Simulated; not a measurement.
# B_C in SiC (F-43m): charge-transition levels and formation energies

Aim: at which Fermi levels does B_C in SiC (F-43m) change its charge? The model is a cell of 54 host atoms with 1 C taken out and 1 B put in.

Calculated with an electronic-structure code; place-levels on r2SCAN runs: charge-transition levels and formation energies with image-charge correction and potential alignment at the atomic sites; PAW set soft_1.

Experimental background.

For SiC, cubic 3C zincblende (literature value), “Insight into the structural, elastic and electronic properties of a new orthorhombic 6O-SiC polytype” (2020, pmc:7200658) quotes earlier work: band gap (indirect gap) 2.4 eV [literature value; measurement temperature and method not stated].

In doubt: warnings of the run leave room for a lower electronic state (in some of the runs), so energies may not be the lowest and differences between runs may mislead.

## (1) The structure

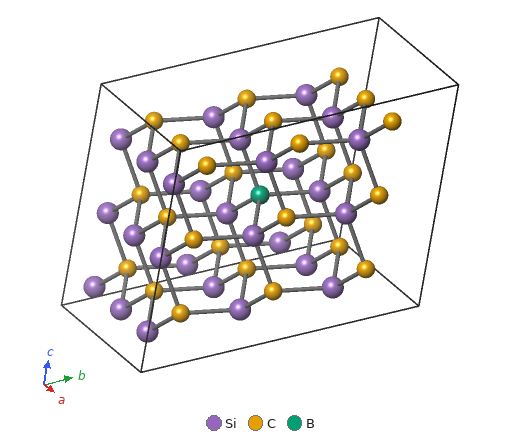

The starting structure, seen slightly off an axis (silicon purple, carbon orange, boron teal).

The cell holds 54 atoms: 27 Si, 26 C and 1 B. Its edges and angles: a = 9.242 Å, b = 9.242 Å, c = 9.242 Å, α = 60.0°, β = 60.0°, γ = 60.0°. It derives from SiC (space group F-43m). Nearest the centre at fractional (0.417, 0.417, 0.417): B28 at 0.00 Å, Si29 at 1.89 Å, Si33 at 1.89 Å, Si45 at 1.89 Å, Si27 at 1.89 Å, C46 at 3.08 Å, C34 at 3.08 Å, C16 at 3.08 Å.

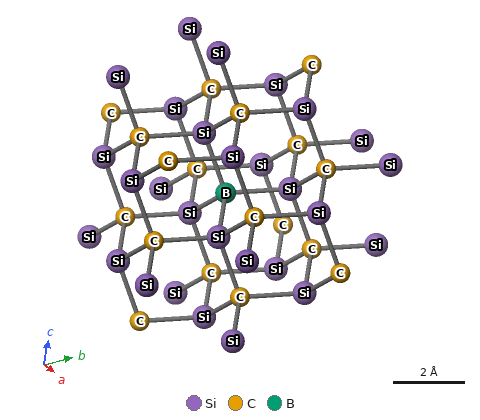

The atoms within 5 Å of the centre.

As a file:

```xyz
54
Lattice="0.0000 6.5349 6.5349 6.5349 0.0000 6.5349 6.5349 6.5349 0.0000" Properties=species:S:1:pos:R:3 pbc="T T T"
Si    0.0000    0.0000    0.0000
C     1.0891    1.0891    1.0891
Si    2.1783    2.1783    0.0000
C     3.2674    3.2674    1.0891
Si    4.3566    4.3566    0.0000
C     5.4457    5.4457    1.0891
Si    2.1783    0.0000    2.1783
C     3.2674    1.0891    3.2674
Si    4.3566    2.1783    2.1783
C     5.4457    3.2674    3.2674
Si    6.5349    4.3566    2.1783
C     7.6240    5.4457    3.2674
Si    4.3566    0.0000    4.3566
C     5.4457    1.0891    5.4457
Si    6.5349    2.1783    4.3566
C     7.6240    3.2674    5.4457
Si    8.7132    4.3566    4.3566
C     9.8023    5.4457    5.4457
Si    0.0000    2.1783    2.1783
C     1.0891    3.2674    3.2674
Si    2.1783    4.3566    2.1783
C     3.2674    5.4457    3.2674
Si    4.3566    6.5349    2.1783
C     5.4457    7.6240    3.2674
Si    2.1783    2.1783    4.3566
C     3.2674    3.2674    5.4457
Si    4.3566    4.3566    4.3566
B     5.4457    5.4457    5.4457
Si    6.5349    6.5349    4.3566
C     7.6240    7.6240    5.4457
Si    4.3566    2.1783    6.5349
C     5.4457    3.2674    7.6240
Si    6.5349    4.3566    6.5349
C     7.6240    5.4457    7.6240
Si    8.7132    6.5349    6.5349
C     9.8023    7.6240    7.6240
Si    0.0000    4.3566    4.3566
C     1.0891    5.4457    5.4457
Si    2.1783    6.5349    4.3566
C     3.2674    7.6240    5.4457
Si    4.3566    8.7132    4.3566
C     5.4457    9.8023    5.4457
Si    2.1783    4.3566    6.5349
C     3.2674    5.4457    7.6240
Si    4.3566    6.5349    6.5349
C     5.4457    7.6240    7.6240
Si    6.5349    8.7132    6.5349
C     7.6240    9.8023    7.6240
Si    4.3566    4.3566    8.7132
C     5.4457    5.4457    9.8023
Si    6.5349    6.5349    8.7132
C     7.6240    7.6240    9.8023
Si    8.7132    8.7132    8.7132
C     9.8023    9.8023    9.8023
```

The host's dielectric constants go in as inputs: 7.06 for the electrons alone, 10.43 with the ions, computed on the host (DFPT, PBEsol, on the r2SCAN cell), and a cell off the functional's own equilibrium shifts the ionic part.

The cell's shortest repeat is 9.2 Å.

## (2) Charge states

Levels follow from differences of total energies between charge states, each relaxed by itself.

Each atom starts 0.05 Å or so off its site in a random direction: a symmetric start keeps its symmetry, and would miss off-centre moves and Jahn–Teller distortions. Forces are taken on a 2×2×2 shifted mesh. The cell holds 1 electron more than the neutral one, with a uniform background that keeps it neutral on the whole.

The sampling was tested on the host first: at the k-points planned (1x1x1 shifted 0.25 0.25 0.25) its energy lies 0.119 eV an atom from the dense-mesh value, so the final energies take a denser sampling.

One state's input; the others differ in charge, spin, start and seed, and in occupations where the table says so.

Input file qm1.relax/input.yaml:

```yaml
crystal:
  lattice:
    - [0.0, 2.17829624, 2.17829624]
    - [2.17829624, 0.0, 2.17829624]
    - [2.17829624, 2.17829624, 0.0]
  atoms:
    - { symbol: Si, position: [0.0, 0.0, 0.0] }
    - { symbol: C, position: [0.25, 0.25, 0.25] }
  supercell: [3, 3, 3]
  defects: [{ substitution: { at: 27, symbol: B } }]
total_charge: -1
basis:
  ecutwfc: 500
  xc_grid: 2
hamiltonian:
  xc: r2scan
  pseudopotentials: { kind: paw, paw: { folder: soft_1 } }
kpoints:
  mp_grid: { grid: [2, 2, 2], shift: [0.5, 0.5, 0.5] }
scf:
  occupations: { method: fixed }
  max_iter: 80
output:
  forces: true
  charged_corrections: { epsilon: 7.06, static_epsilon: 10.43 }
relax:
  f_tol: 0.02
  max_steps: 80
  random_displacement: { amplitude: 0.05, seed: 8433 }
checkpoint:
  write: "../qm1.relax.run"
  compress: false
  write_wavefunctions: true
  write_every: 100000
```

On the command line:

```
$ dft run input.yaml --threads 4 --pin off --max-ram 7536MiB --backend cpu --events-out ev --progress --plain --runs-dir out
```

The run of this state that the levels use, under r2SCAN:

Input file qm1.point/input.yaml:

```yaml
crystal:
  checkpoint: "../qm1.relax.run"
  host: checkpoint
total_charge: -1
basis:
  ecutwfc: 500
  xc_grid: 2
hamiltonian:
  xc: r2scan
  pseudopotentials: { kind: paw, paw: { folder: soft_1 } }
kpoints:
  mp_grid: { grid: [2, 2, 2], shift: [0.5, 0.5, 0.5] }
scf:
  occupations: { method: fixed }
  max_iter: 80
output:
  forces: true
  eigenvalues: true
  charged_corrections:
    epsilon: 7.06
    static_epsilon: 10.43
    defect_position: [0.416667, 0.416667, 0.416667]
  eigenstates: { localisation: true }
  populations: true
  band_densities: [{ bands: [v1, v1] }, { bands: [c1, c1] }]
  write_density: true
  write_potential: true
  volumetric_format: npy
  elf: true
checkpoint:
  read: "../qm1.relax.run"
  write: "../qm1.point.run"
  compress: false
  write_wavefunctions: false
  write_every: 100000
```

Relaxations under r2SCAN at a 2×2×2 shifted mesh; times on 4 threads of Arm Neoverse V1, shared host:

| charge | moment (μB) | occupations | outcome | steps | largest displacement against the far atoms (Å) | time |
| --- | --- | --- | --- | --- | --- | --- |
| −1 | 0 | fixed | converged | 5 | 0.02 | 2 min |
| 0 | 1 | fixed | converged | 7 | 0.05 | 8 min |
| +1 | 0 | fixed | converged | 10 | 0.08 | 3.5 min |
| +1 | 2 | fixed | converged | 5 | 0.09 | 5.2 min |

Single points under r2SCAN at a 2×2×2 shifted mesh; times on 4 threads of Arm Neoverse V1, shared host:

| charge | moment (μB) | occupations | outcome | time |
| --- | --- | --- | --- | --- |
| −1 | 0 | fixed | converged | 25 s |
| 0 | 1 | fixed | converged | 49 s |
| +1 | 0 | fixed | converged | 23 s |
| +1 | 2 | fixed | converged | 55 s |

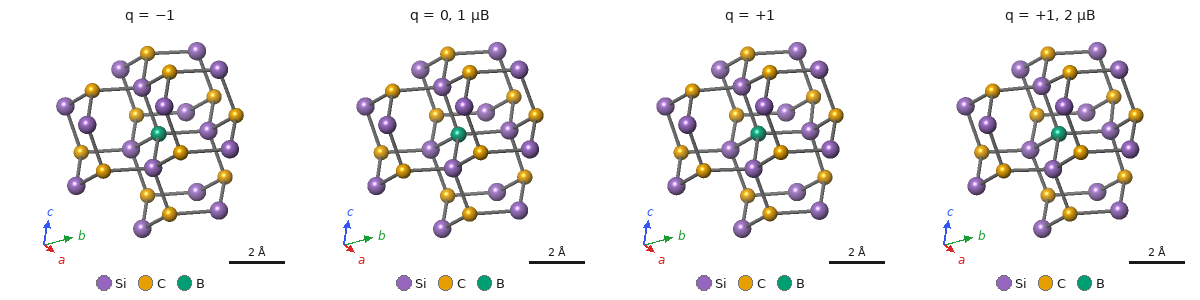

The structures near the centre after relaxation with r2SCAN, by charge.

Distances (Å) from B28 to the nearest atoms after relaxation with r2SCAN:

| charge | moment (μB) | 1. | 2. | 3. | 4. | 5. | 6. |
| --- | --- | --- | --- | --- | --- | --- | --- |
| −1 | 0 | Si 1.90 | Si 1.90 | Si 1.90 | Si 1.90 | C 3.10 | C 3.10 |
| 0 | 1 | Si 1.91 | Si 1.93 | Si 1.94 | Si 1.96 | C 3.08 | C 3.08 |
| +1 | 0 | Si 1.91 | Si 1.96 | Si 1.96 | Si 2.01 | C 3.06 | C 3.06 |
| +1 | 2 | Si 1.97 | Si 1.97 | Si 1.97 | Si 1.98 | C 3.09 | C 3.09 |

## (3) Placing the levels, r2SCAN

A charged cell interacts with its images and the background, and its potential has another zero than the host's. place-levels removes the first by a point-charge model, screened by the static dielectric constant since the ions have relaxed around the charge, and the second by comparing potentials at atoms far from the defect.

The host is a run of the defect-free crystal in the same cutoffs, grids and k-points, so that basis and sampling errors cancel in part in the differences. The host is run in a cell of 2 atoms on a matching mesh. Its band edges are searched through the zone by a band path, so the gap is smaller than, or equal to, that on the mesh. Chemical potentials are energies per atom of C (diamond) and B (alpha-rhombohedral (B12)), run with the same functional and cutoff. Carbon is taken as diamond, which semilocal functionals can put about 0.1 eV an atom over graphite.

Input file levels.point.yaml:

```yaml
host:
  run: host.point.run
states: [qm1.point.run, q0_M1.point.run, qp1.point.run, qp1_M2.point.run]
geometry_from:
  qm1.point.run: qm1.relax.run
  q0_M1.point.run: q0_M1.relax.run
  qp1.point.run: qp1.relax.run
  qp1_M2.point.run: qp1_M2.relax.run
  host.point.run: host.relax.run
chemical_potentials:
  C:
    energy: -251.553391
    dataset: "<sha256 of the dataset>"
  B:
    energy: -156.554104
    dataset: <sha256 of the dataset>
epsilon: 7.06
static_epsilon: 10.43
vertical:
  - { from: qm1.point.run, to: qm1.point_neutral.run }
  - { from: qp1.point.run, to: qp1.point_neutral.run }
  - { from: qp1_M2.point.run, to: qp1_M2.point_neutral.run }
```

On the command line:

```
$ dft place-levels levels.point.yaml -- --threads 4 --pin off --max-ram 7536MiB
```

Numbers of over 12 decimals in the logs are rounded to 6 here.

Output:

```text
[... repeated set-up lines and file paths are left out, and long positions are rounded to six places ...]
(+1/0) 0.015 eV beneath the valence edge, in the valence band
(0/-1) 0.536 eV above the valence edge, 1.174 eV under the conduction edge
formation energy of charge +1: +2.700 eV with the Fermi level at the valence edge
formation energy of charge 0: +2.684 eV with the Fermi level at the valence edge
formation energy of charge -1: +3.221 eV with the Fermi level at the valence edge
vertical -1 to 0: no energy, since no alignment is typed
  the change from vertical[0].from (qm1.point.run) to vertical[0].to (qm1.point_neutral.run): by its potential at epsilon 7.06 it stands at 0.410 0.415 0.412, with an rms radius of about 2.8 Å (1.5 1.7 1.6 Å across the planes of the cell's vectors); [...]
vertical +1 to 0: no energy, since no alignment is typed
  the change from vertical[1].from (qp1.point.run) to vertical[1].to (qp1.point_neutral.run): by its potential at epsilon 7.06 it stands at 0.406 0.407 0.408, with an rms radius of about 3.2 Å (2.0 1.8 1.8 Å across the planes of the cell's vectors); [...]
vertical +1 to 0: no energy, since no alignment is typed
  the change from vertical[2].from (qp1_M2.point.run) to vertical[2].to (qp1_M2.point_neutral.run): by its potential at epsilon 7.06 it stands at 0.396 0.400 0.399, with an rms radius of about 2.0 Å (1.0 1.3 1.2 Å across the planes of the cell's vectors); [...]
  edges by r2scan, gap 1.710 eV; the host is sampled to repeats of 18.48 Å
  the defect's cells are sampled to repeats of 18.48 Å, like sampling
  charge +1: -23977.5959 eV with its correction of +0.107 eV, at epsilon 10.43, aligned at sites: -0.1347 eV, mean over 19 atomic sites at or beyond 4.62 Å from the defect at [0.4167, 0.4167, 0.4167], with +0.000000 for the charge's moments and without [...]
  charge 0: +0.000 eV for its dipole among its images, +0.000 omitted
  charge -1: -23958.3200 eV with its correction of +0.239 eV, at epsilon 10.43, aligned at sites: +0.0029 eV, mean over 19 atomic sites at or beyond 4.62 Å from the defect at [0.4167, 0.4167, 0.4167], with +0.000000 for the charge's moments and without [...]
  charge +1: states[3] (qp1_M2.point.run) stands 0.005 eV higher, with a moment of 2.00 μB against 0.00
  of states[2] (qp1.point.run): it parts from the run at its places by a charge that spreads by about 2 Å along one vector (1.3 Å or more is wide), by its potential at epsilon 7.06, taken for that of held ions (one typed too small widens it), where the cell [...]
  of states[1] (q0_M1.point.run): its alignment with the host at atomic sites is doubtful: the mean over the far sites moves by +0.0557 eV from their farther parts to their nearer, more than 0.05 eV. [...]
  of states[0] (qm1.point.run): it parts from the run at its places by a charge that spreads by about 1.7 Å along one vector (1.3 Å or more is wide), by its potential at epsilon 7.06, taken for that of held ions (one typed too small widens it), where the cell [...]
  of states[3] (qp1_M2.point.run): its alignment with the host at atomic sites is doubtful: the mean over the far sites moves by -0.0580 eV from their farther parts to their nearer, more than 0.05 eV. [...]
  of vertical[0].from (qm1.point.run): it parts from the run at its places by a charge that spreads by about 1.7 Å along one vector (1.3 Å or more is wide), by its potential at epsilon 7.06, taken for that of held ions (one typed too small widens it), where [...]
  of vertical[0].to (qm1.point_neutral.run): band_overlap_at_count; minimisation_begun; stability_check_not_made
  of vertical[1].from (qp1.point.run): band_overlap_at_count; of the run under geometry_from: band_overlap_at_count; [...]
  of vertical[1].to (qp1.point_neutral.run): band_overlap_at_count; stability_check_not_made
  of vertical[2].from (qp1_M2.point.run): stability_check_not_made
  of vertical[2].to (qp1_M2.point_neutral.run): it set out from the moments of a save, which an earlier run chose (saved_moments_taken); band_overlap_at_count; stability_check_not_made
```

The job ended after 0.44 s (4 threads of Arm Neoverse V1, shared host).

Levels between the charges placed, in eV above the valence top:

|  | gap (eV) | (+1/0) | (0/−1) |
| --- | --- | --- | --- |
| r2SCAN | 1.71 | -0.02 | 0.54 |

Corrections by state:

| charge | moment (μB) | image terms and alignment (eV) | band filling (eV) | ε used | over the lowest of its charge, as the program ranks them, band filling apart (eV) |
| --- | --- | --- | --- | --- | --- |
| +1 | 0.0 | 0.107 | - | 10.43 | 0.000 |
| 0 | 1.0 | 0.000 | - | - | 0.000 |
| −1 | 0.0 | 0.239 | - | 10.43 | 0.000 |
| +1 | 2.0 | 0.126 | - | 10.43 | 0.005 |

The charged structures listed were also run neutral, and place-levels reads from each pair, by the potential or the spins, how wide the charge is by which they differ; that can be the carrier of either run.

| charge | rms radius (Å) | spread where it is widest against the cell (Å) | wide from (Å) | reading |
| --- | --- | --- | --- | --- |
| +1 | 3.2 | 2.02 | 1.31 | wide |
| −1 | 2.8 | 1.74 | 1.31 | wide |

The neutral runs of these pairs need not share the spin of the lowest neutral state, and very wide values only mean spread over the cell.

From the program's caveats on the states, each cut to its opening words:

- charge +1: it parts from the run at its places by a charge that spreads by about 2 Å along one vector (1.3 Å or more is wide), by its potential at epsilon 7.06, taken for [...]
- charge +1, 0 (1 μB): filled levels lie above empty ones at the fixed electron count
- charge 0 (1 μB): its alignment with the host at atomic sites is doubtful: the mean over the far sites moves by +0.0557 eV from their farther parts to their nearer, more than [...]
- charge 0 (1 μB), +1 (2 μB): flagged: stability check not made
- charge −1: it parts from the run at its places by a charge that spreads by about 1.7 Å along one vector (1.3 Å or more is wide), by its potential at epsilon 7.06, taken [...]
- charge −1: its alignment with the host at atomic sites is doubtful: the mean over the far sites moves by +0.1546 eV from their farther parts to their nearer, more than [...]
- charge +1 (2 μB): its alignment with the host at atomic sites is doubtful: the mean over the far sites moves by -0.0580 eV from their farther parts to their nearer, more than [...]

The host's formation energy from the elements is -0.356 eV per atom; it sets how far the chemical potentials can move.

Limit set by the element alone; other compounds of these elements are not counted. Chemical potentials from the elements' reference states: C 0.00 eV, Si -0.71 eV, B 0.00 eV. Formation energies (C-rich), with the Fermi level at the valence top and at the conduction bottom (gap 1.71 eV):

| charge | at valence top (eV) | at conduction bottom (eV) | correction included (eV) |
| --- | --- | --- | --- |
| +1 | 2.70 | 4.41 | 0.11 |
| 0 | 2.68 | 2.68 | 0.00 |
| −1 | 3.22 | 1.51 | 0.24 |

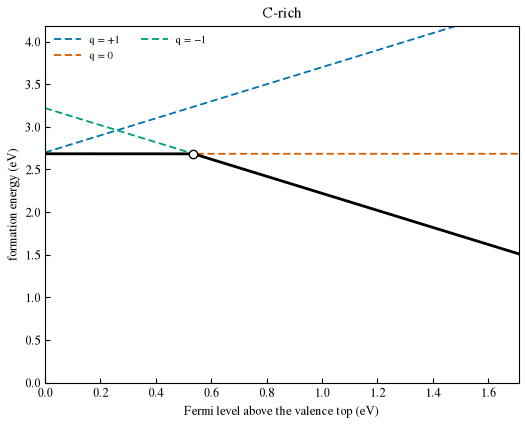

Formation energy against Fermi level; the thick line follows the lowest charge state and circles mark the transition levels.

Limit set by the element alone; other compounds of these elements are not counted. Chemical potentials from the elements' reference states: Si 0.00 eV, C -0.71 eV, B 0.00 eV. Formation energy by charge state (Si-rich; gap 1.71 eV):

| charge | at valence top (eV) | at conduction bottom (eV) | correction included (eV) |
| --- | --- | --- | --- |
| +1 | 1.99 | 3.70 | 0.11 |
| 0 | 1.97 | 1.97 | 0.00 |
| −1 | 2.51 | 0.80 | 0.24 |

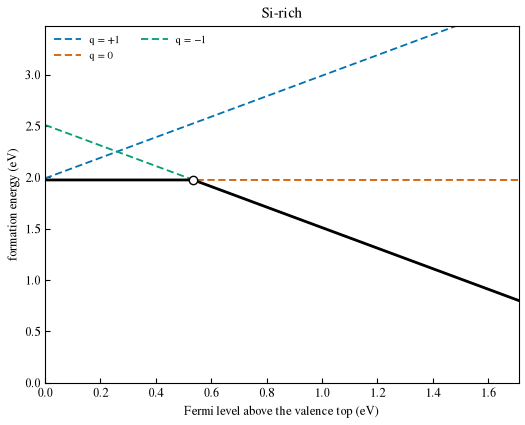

Formation energy against Fermi level; the thick line follows the lowest charge state and circles mark the transition levels.

The charge transition levels (eV, zero at the valence-band top of the host):

|  | conduction bottom | valence top |
| --- | --- | --- |
| B_C | 1.71 | 0.00 |

|  | level | energy (eV) |
| --- | --- | --- |
| B_C | (+1/0) | -0.02 |
| B_C | (0/−1) | 0.54 |

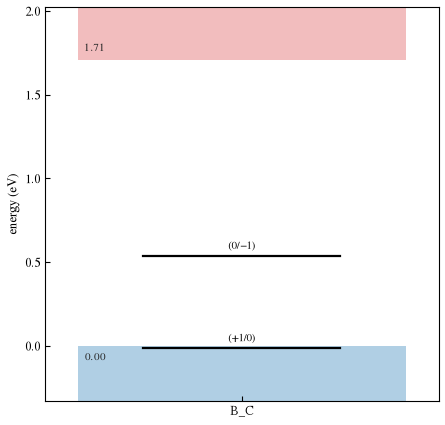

Charge transition levels. Shaded: valence and conduction bands.

## (4) Outcome

```
gap of the host                                                          : 1.71 eV (r2SCAN)
level (plus 1/0)                                                         : 0.02 eV below the valence top
level (0/minus 1)                                                        : 0.54 eV above the valence top
lowest of the charges placed, just above the valence top (0.02 eV)       : 0
lowest of the charges placed, just below the conduction bottom (0.02 eV) : −1
lowest formation energy at mid-gap of the charges run, C-rich            : 2.37 eV
lowest formation energy at mid-gap of the charges run, Si-rich           : 1.65 eV
```

Of the charges placed (−1, 0 and +1), the lowest changes at 0.54 eV (0/−1) above the valence top, in a gap of 1.71 eV. (+1/0) lies 0.02 eV from a band edge, less than the doubt on such levels. Charges below −1 were not placed, so these runs say nothing of levels that involve them. States placed: +1 at 0 μB and 2 μB; 0 at 1 μB; −1 at 0 μB. Other spin states or structures, where not listed, weren't placed. B is taken at its element; compounds, which aren't counted here, bound the chemical potentials and would shift these formation energies. The program doubts the alignment of potentials for at least one state, a sign that the cell is small. Keep in mind: r2SCAN makes the gap too small and tends to spread out bound carriers.

Computed beside measured:

```
                             quantity  measured           r2SCAN
band gap (least gap of the host) (eV)       2.4  1.71 (-0.69 eV)
```

Measured values from pmc:7200658 (2020).

**Verdict.** The band gap is off by -0.69 eV. Local and semilocal functionals usually give gaps below the measured ones. Zero-point and thermal motion shift the measured gap.

[Logs are printed without paths, hosts, clocks, repeated set-up lines and the standing remarks that a program may print on its own settings, such as how far it seeks lower states.]

[Hosts, paths, dates, database ids (printed as entryN), source tags and the programs' standing remarks are cut or masked in the printed files.]

[Where a table of states has a column of steps, it counts the stored structures, which are thinned; the runs took as many ionic steps or more.]

[A defect's name tells the site on which it was built; relaxed atoms can leave that site.]

[For some hosts the program warned that the k-mesh of the response run may be too coarse for force constants and the static dielectric constant; such warnings are not shown here.]
